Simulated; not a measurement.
**AlSi (quartet): one geometry, many settings at distance Si1–Al2 = 2.135 Å**

Aim: run AlSi (quartet) at one geometry under a spread of methods and options, and see what each costs and gives.

Method: the settings change from run to run; program: unnamed code, Gaussian basis.

13 further runs of the same task are left out: 1 for a mislabelled method, 9 that didn't finish, 3 set aside as unsound or not needed.

### Step 1. What is computed

The geometry derives from a PBE0/def2-TZVP stationary point (not a proven minimum). One bond is set to the value named and the two fragments are kept rigid.

2 atoms, charge 0, spin multiplicity 4.

Atoms are counted from 1 here; the program's logs count them from 0.

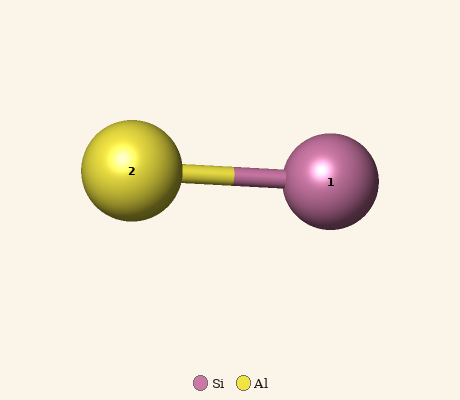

The geometry (silicon pink, aluminium yellow); atoms are numbered from 1 in the order of the file.

As a file:

```xyz
2
AlSi
Si    0.0000    0.0000    0.0000
Al    0.0000    0.0000    2.1350
```

### Step 2. HF/aug-cc-pVDZ

in.yaml

```yaml
crystal:
  periodic: [false, false, false]
  atoms:
    - {symbol: Si, position_ang: [0.000000, 0.000000, 0.000000]}
    - {symbol: Al, position_ang: [0.000000, 0.000000, 2.135000]}
basis:
  gaussian: {orbitals: aug-cc-pVDZ}
magnetization: {spin_polarized: true, initial_magnetization: 3}
hamiltonian: {xc: hf}
output: {orbitals: {seedname: orbitals}}
```

The run is started by

```
$ dft run in.yaml --threads 1 --pin off --events-out ev --progress --plain --max-ram 2393MiB
```

Log:

```text
Functional definition: HF
  name "HF"
  cite "Fock, Z. Phys. 61, 126 (1930) doi:10.1007/BF01340294"
  parent pbe
  exchange = exact_x
  correlation = 0
553 factors; integrals over basis functions are off by at most 8.0e-4 eV
mean field evaluation 1: about -14442.3362 eV, gradient 5.2e0 eV
mean field evaluation 2: about -14442.3366 eV, gradient 5.2e0 eV
mean field evaluation 4: about -14442.7393 eV, gradient 8.1e-1 eV
mean field evaluation 8: about -14442.7592 eV, gradient 1.5e-2 eV
mean field evaluation 16: about -14442.6554 eV, gradient 7.5e-1 eV
mean field evaluation 32: about -14442.7298 eV, gradient 3.9e-1 eV
mean field evaluation 64: about -14442.6340 eV, gradient 9.2e-1 eV
mean field -14442.75917029 eV, -530.7616098542 hartree, gradient 2.1e-5 eV, S^2 3.765416; 0 other end points of the search recorded, 0 dependent functions left out
reference -14442.75917029 eV, -530.7616098542 hartree; 15, 12 occupied and 39, 42 virtual orbitals, 553 factors
Total energy: -14442.75917029 eV, -530.7616098542 hartree
```

It took 2.3 s on 1 thread of AMD EPYC, shared host.

From the report: ⟨S²⟩ of the determinant 3.765 (pure quartet: 3.75).

### Step 3. CASSCF(5,4)/6-31++G**

in.yaml

```yaml
crystal:
  periodic: [false, false, false]
  atoms:
    - {symbol: Si, position_ang: [0.000000, 0.000000, 0.000000]}
    - {symbol: Al, position_ang: [0.000000, 0.000000, 2.135000]}
basis:
  gaussian: {orbitals: "6-31++G**", fitting: {mean_field: def2-universal-jkfit}}
magnetization: {spin_polarized: false, initial_magnetization: 3}
correlation: {active_space: {window: {electrons: 5, orbitals: 4}}}
```

Launched as before.

Log:

```text
Functional definition: HF
  name "HF"
  cite "Fock, Z. Phys. 61, 126 (1930) doi:10.1007/BF01340294"
  parent pbe
  exchange = exact_x
  correlation = 0
256 factors; integrals over basis functions are off by at most 3.5e-2 eV
mean field evaluation 1: about -14441.4181 eV, gradient 4.9e0 eV
mean field evaluation 2: about -14441.6809 eV, gradient 1.9e0 eV
mean field evaluation 4: about -14441.7220 eV, gradient 2.5e-1 eV
mean field evaluation 8: about -14440.4442 eV, gradient 6.2e0 eV
mean field evaluation 16: about -14441.7273 eV, gradient 8.1e-2 eV
mean field -14441.72744864 eV, -530.7236947830 hartree, gradient 1.4e-6 eV, S^2 3.750000; 2 other end points of the search recorded, 0 dependent functions left out
reference -14441.72744864 eV, -530.7236947830 hartree; 15, 12 occupied and 31, 34 virtual orbitals, 256 factors
state -14441.72744864 eV, -530.7236947830 hartree
Total energy: -14441.72744864 eV, -530.7236947830 hartree
```

It took 1.7 s on 1 thread of AMD EPYC, shared host.

From the report: 4 determinants; active occupations 2.00, 1.00, 1.00, 1.00. With so small a space the active step adds no correlation: the energy is the mean field's.

### Step 4. HF/6-31G*

in.yaml

```yaml
crystal:
  periodic: [false, false, false]
  atoms:
    - {symbol: Si, position_ang: [0.000000, 0.000000, 0.000000]}
    - {symbol: Al, position_ang: [0.000000, 0.000000, 2.135000]}
basis:
  gaussian: {orbitals: "6-31G*"}
magnetization: {spin_polarized: false, initial_magnetization: 3}
hamiltonian: {xc: hf}
output: {forces: true, orbitals: {seedname: orbitals}}
```

Launched as before.

Log:

```text
Functional definition: HF
  name "HF"
  cite "Fock, Z. Phys. 61, 126 (1930) doi:10.1007/BF01340294"
  parent pbe
  exchange = exact_x
  correlation = 0
330 factors; integrals over basis functions are off by at most 1.3e-3 eV
mean field evaluation 1: about -14441.3174 eV, gradient 4.3e0 eV
mean field evaluation 2: about -14441.4328 eV, gradient 4.7e0 eV
mean field evaluation 4: about -14441.6901 eV, gradient 8.8e-1 eV
mean field evaluation 8: about -14441.7069 eV, gradient 1.2e-1 eV
mean field evaluation 16: about -14441.7109 eV, gradient 7.7e-5 eV
mean field evaluation 32: about -14441.6963 eV, gradient 3.0e-1 eV
mean field -14441.71090576 eV, -530.7230868433 hartree, gradient 1.4e-5 eV, S^2 3.750000; 0 other end points of the search recorded, 0 dependent functions left out
the calculation of the forces begins
reference -14441.71090576 eV, -530.7230868433 hartree; 15, 12 occupied and 23, 26 virtual orbitals, 330 factors
Total energy: -14441.71090576 eV, -530.7230868433 hartree
Atom 0 at     0.000000     0.000000     0.000000 Å, force     0.000000     0.000000    -4.189364 eV/Å
Atom 1 at     0.000000     0.000000     2.135000 Å, force    -0.000000    -0.000000     4.189364 eV/Å
Dipole moment:     0.000000     0.000000     0.197351 e Å
```

Run time: 0.98 s. Hardware: 1 thread of AMD EPYC, shared host.

### Step 5. NEVPT2(3,8)/6-31G*

Edit in.yaml of step 4 so:

```diff
@@ -8,3 +8,3 @@
 magnetization: {spin_polarized: false, initial_magnetization: 3}
-hamiltonian: {xc: hf}
-output: {forces: true, orbitals: {seedname: orbitals}}
+correlation: {method: sc_nevpt2, electrons: outside_noble_gas, active_space: {window: {electrons: 3, orbitals: 8}, states: [{multiplicity: 4, weights: [1, 0.5]}], root: 1}}
+scf: {lower_state_search: off}
```

Launched as before.

Log:

```text
Functional definition: HF
  name "HF"
  cite "Fock, Z. Phys. 61, 126 (1930) doi:10.1007/BF01340294"
  parent pbe
  exchange = exact_x
  correlation = 0
these checks for a lower state are left out or cut short: stability, starts, cluster_reference, orbital_swaps, neighbouring_geometries, increment
587 factors; integrals over basis functions are off by at most 1.3e-7 eV
mean field evaluation 1: about -14441.3063 eV, gradient 4.3e0 eV
mean field evaluation 2: about -14441.4310 eV, gradient 4.7e0 eV
mean field evaluation 4: about -14441.6900 eV, gradient 8.7e-1 eV
mean field evaluation 8: about -14441.7041 eV, gradient 2.8e-1 eV
mean field evaluation 16: about -14441.7109 eV, gradient 4.0e-6 eV
mean field -14441.71092800 eV, -530.7230876606 hartree, gradient 4.0e-6 eV, S^2 3.750000; 0 other end points of the search recorded, 0 dependent functions left out
reference -14441.71092800 eV, -530.7230876606 hartree; 15, 12 occupied and 23, 26 virtual orbitals, 587 factors
state -14441.95257006 eV, -530.7319678425 hartree
state -14438.83226142 eV, -530.6172986152 hartree
state -14441.95257006 eV, -530.7319678425 hartree; corrected -14444.52853828 eV, -530.8266329286 hartree
state -14438.83226142 eV, -530.6172986152 hartree; corrected -14441.61661018 eV, -530.7196215449 hartree
Total energy: -14441.61661018 eV, -530.7196215449 hartree
Checks for a lower state left out: stability, starts, cluster_reference, orbital_swaps, neighbouring_geometries, increment
```

It took 6 s on 1 thread of AMD EPYC, shared host.

From the report: 31 determinants; active occupations (of the averaged states) 0.99, 0.99, 0.66, 0.34, 0.01, 0.01, 0.00, 0.00.

### Step 6. BCCD(T) on UHF/def2-SVP

in.yaml

```yaml
crystal:
  periodic: [false, false, false]
  atoms:
    - {symbol: Si, position_ang: [0.000000, 0.000000, 0.000000]}
    - {symbol: Al, position_ang: [0.000000, 0.000000, 2.135000]}
basis:
  gaussian: {orbitals: def2-SVP}
magnetization: {spin_polarized: true, initial_magnetization: 3}
correlation: {method: bccd_t, electrons: outside_noble_gas}
```

The command is unchanged.

Log:

```text
Functional definition: HF
  name "HF"
  cite "Fock, Z. Phys. 61, 126 (1930) doi:10.1007/BF01340294"
  parent pbe
  exchange = exact_x
  correlation = 0
324 factors; integrals over basis functions are off by at most 9.7e-4 eV
mean field evaluation 1: about -14437.5251 eV, gradient 4.5e0 eV
mean field evaluation 2: about -14437.5446 eV, gradient 4.5e0 eV
mean field evaluation 4: about -14437.8521 eV, gradient 7.3e-1 eV
mean field evaluation 8: about -14437.8655 eV, gradient 4.4e-3 eV
mean field evaluation 16: about -14437.8389 eV, gradient 2.3e-1 eV
mean field evaluation 32: about -14437.8360 eV, gradient 5.6e-1 eV
mean field evaluation 64: about -14435.8288 eV, gradient 5.8e-3 eV
mean field evaluation 96: about -14435.0058 eV, gradient 6.8e-3 eV
mean field evaluation 128: about -14434.6533 eV, gradient 9.0e-3 eV
mean field evaluation 160: about -14435.8196 eV, gradient 7.5e-2 eV
mean field -14437.86545615 eV, -530.5817691767 hartree, gradient 1.4e-6 eV, S^2 3.765036; 11 other end points of the search recorded, 0 dependent functions left out
determinant -14437.86545615 eV, -530.5817691767 hartree, with singles and doubles -14441.36097659 eV, -530.7102271835 hartree
determinant -14435.82880976 eV, -530.5069238026 hartree, with singles and doubles -14439.06386256 eV, -530.6258098001 hartree
determinant -14435.00577289 eV, -530.4766777553 hartree, with singles and doubles -14438.63668730 eV, -530.6101113989 hartree
determinant -14434.94127620 eV, -530.4743075458 hartree, with singles and doubles -14437.98036809 eV, -530.5859921128 hartree
determinant -14434.65325936 eV, -530.4637231219 hartree, with singles and doubles -14438.52379807 eV, -530.6059627962 hartree
determinant -14434.43761668 eV, -530.4557983998 hartree, with singles and doubles -14437.00394434 eV, -530.5501092016 hartree
10 core orbitals not correlated: weight in the atoms' cores, before any rotation towards them, 1.000 or more for the frozen orbitals, at most 0.000 for the correlated occupied ones
reference -14437.86545615 eV, -530.5817691767 hartree; 5, 2 occupied and 21, 24 virtual orbitals, 324 factors
second order -2.74302261 eV of doubles, -0.00000000 eV of singles
cycle   1  -3.48805394 eV  change    7.5e-3 eV  update   9.2e-3
cycle   2  -3.48637897 eV  change    1.7e-3 eV  update   2.2e-3
cycle   3  -3.48531853 eV  change    1.1e-3 eV  update   1.4e-3
cycle   4  -3.48474584 eV  change    5.7e-4 eV  update   8.7e-4
cycle   5  -3.48475490 eV  change   -9.1e-6 eV  update   5.5e-4
cycle   6  -3.48468112 eV  change    7.4e-5 eV  update   2.1e-4
cycle   7  -3.48465566 eV  change    2.5e-5 eV  update   8.3e-5
cycle   8  -3.48463524 eV  change    2.0e-5 eV  update   2.6e-5
cycle   9  -3.48462718 eV  change    8.1e-6 eV  update   8.0e-6
cycle  10  -3.48462618 eV  change    1.0e-6 eV  update   2.3e-6
perturbative correction -0.17083818 eV, -0.0062781873 hartree
Total energy: -14441.52092050 eV, -530.7161050141 hartree
```

Wall time 4.2 s (1 thread of AMD EPYC, shared host).

From the report: ⟨S²⟩ of the determinant 3.765 (pure quartet: 3.75); correlation -3.6555 eV; largest double amplitude 0.09.

### Step 7. CCSD(T) on ROHF/cc-pVTZ

in.yaml

```yaml
crystal:
  periodic: [false, false, false]
  atoms:
    - {symbol: Si, position_ang: [0.000000, 0.000000, 0.000000]}
    - {symbol: Al, position_ang: [0.000000, 0.000000, 2.135000]}
basis:
  gaussian: {orbitals: cc-pVTZ}
magnetization: {spin_polarized: false, initial_magnetization: 3}
correlation: {method: ccsd_t, electrons: valence}
scf: {lower_state_search: full}
output: {forces: true}
```

The command is unchanged.

Log:

```text
Functional definition: HF
  name "HF"
  cite "Fock, Z. Phys. 61, 126 (1930) doi:10.1007/BF01340294"
  parent pbe
  exchange = exact_x
  correlation = 0
427 factors; integrals over basis functions are off by at most 1.3e-3 eV
mean field evaluation 1: about -14442.5980 eV, gradient 4.6e0 eV
mean field evaluation 2: about -14442.7446 eV, gradient 5.0e0 eV
mean field evaluation 4: about -14443.0408 eV, gradient 9.9e-1 eV
mean field evaluation 8: about -14443.0572 eV, gradient 2.6e-1 eV
mean field evaluation 16: about -14443.0590 eV, gradient 3.8e-6 eV
mean field evaluation 32: about -14441.7258 eV, gradient 6.7e0 eV
mean field evaluation 64: about -14443.0571 eV, gradient 1.9e-1 eV
mean field evaluation 96: about -14442.6951 eV, gradient 2.3e0 eV
mean field evaluation 128: about -14443.0454 eV, gradient 2.4e-1 eV
mean field evaluation 160: about -14439.3396 eV, gradient 7.7e0 eV
mean field evaluation 192: about -14440.1179 eV, gradient 5.9e-3 eV
mean field evaluation 224: about -14439.6823 eV, gradient 5.9e-2 eV
mean field evaluation 256: about -14440.1224 eV, gradient 8.4e0 eV
mean field evaluation 288: about -14440.9235 eV, gradient 7.3e-2 eV
mean field evaluation 320: about -14440.1179 eV, gradient 1.2e-2 eV
mean field -14443.05900477 eV, -530.7726285682 hartree, gradient 3.8e-6 eV, S^2 3.750000; 11 other end points of the search recorded, 0 dependent functions left out
mean field evaluation 352: about -14443.1163 eV, gradient 6.3e-1 eV
determinant -14443.05900477 eV, -530.7726285682 hartree, with singles and doubles -14447.31190658 eV, -530.9289198272 hartree
determinant -14440.92399578 eV, -530.6941684352 hartree, with singles and doubles -14444.97522844 eV, -530.8430484893 hartree
determinant -14440.11788876 eV, -530.6645445486 hartree, with singles and doubles -14444.60902175 eV, -530.8295906418 hartree
determinant -14440.05863543 eV, -530.6623670288 hartree, with singles and doubles -14443.93873877 eV, -530.8049581965 hartree
determinant -14439.68254379 eV, -530.6485459160 hartree, with singles and doubles -14444.40319906 eV, -530.8220267975 hartree
10 core orbitals not correlated: weight in the atoms' cores, before any rotation towards them, 1.000 or more for the frozen orbitals, at most 0.000 for the correlated occupied ones
reference -14443.05900477 eV, -530.7726285682 hartree; 5, 2 occupied and 53, 56 virtual orbitals, 427 factors
second order -3.47265916 eV of doubles, -0.04486961 eV of singles
cycle   1  -4.16799302 eV  change   -2.1e-1 eV  update   2.1e-2
cycle   2  -4.17867967 eV  change   -1.1e-2 eV  update   5.1e-3
cycle   3  -4.18033006 eV  change   -1.7e-3 eV  update   2.0e-3
cycle   4  -4.18120310 eV  change   -8.7e-4 eV  update   1.0e-3
cycle   5  -4.18125670 eV  change   -5.4e-5 eV  update   6.0e-4
cycle   6  -4.18132010 eV  change   -6.3e-5 eV  update   2.8e-4
cycle   7  -4.18136410 eV  change   -4.4e-5 eV  update   9.2e-5
cycle   8  -4.18135201 eV  change    1.2e-5 eV  update   3.7e-5
cycle   9  -4.18133946 eV  change    1.3e-5 eV  update   1.3e-5
cycle  10  -4.18133696 eV  change    2.5e-6 eV  update   4.7e-6
cycle  11  -4.18133718 eV  change   -2.1e-7 eV  update   1.9e-6
cycle  12  -4.18133748 eV  change   -3.0e-7 eV  update   8.7e-7
cycle  13  -4.18133746 eV  change    1.8e-8 eV  update   4.0e-7
perturbative correction -0.25312125 eV, -0.0093020342 hartree
the calculation of the forces begins
mean field evaluation 384: about -14443.0590 eV, gradient 3.8e-6 eV
Total energy: -14447.49346347 eV, -530.9355919198 hartree
Atom 0 at     0.000000     0.000000     0.000000 Å, force     0.000000    -0.000000    -3.937327 eV/Å
Atom 1 at     0.000000     0.000000     2.135000 Å, force    -0.000000    -0.000000     3.937327 eV/Å
Dipole moment:     0.000000    -0.000000     0.167398 e Å
```

Wall time 21 s (1 thread of AMD EPYC, shared host); peak memory 0.26 GiB.

From the report: correlation -4.4345 eV; T1 0.025; largest double amplitude 0.08.

### Step 8. All runs side by side

Where basis and cores are those of an earlier UCCSDT(Q)/cc-pVTZ run (-14447.5575 eV), and the state is the same kind, the miss against it is given.

| level | correlated | functions | energy (eV) | from UCCSDT(Q) (meV) | time |
| --- | --- | --- | --- | --- | --- |
| HF/aug-cc-pVDZ |  | 54 | -14442.7592 |  | 2.3 s |
| CASSCF(5,4)/6-31++G** |  | 46 | -14441.7274 |  | 1.7 s |
| HF/6-31G* |  | 38 | -14441.7109 |  | 0.98 s |
| NEVPT2(3,8)/6-31G* (excited root 1 of an average) | outside noble gas | 38 | -14441.6166 |  | 6 s |
| BCCD(T) on UHF/def2-SVP | outside noble gas | 36 | -14441.5209 |  | 4.2 s |
| CCSD(T) on ROHF/cc-pVTZ | valence | 68 | -14447.4935 | 64.0 | 21 s |

### Step 9. Results

| quantity | value |
| --- | --- |
| runs | 6 |
| quickest | HF/6-31G*, 0.98 s |
| slowest | CCSD(T) on ROHF/cc-pVTZ, 21 s |

Total energies in different bases, with other cores or another treatment of relativity can't be set against each other. CCSD(T) on ROHF/cc-pVTZ took 21 times as long as HF/6-31G*; the jobs differ in more than the method.
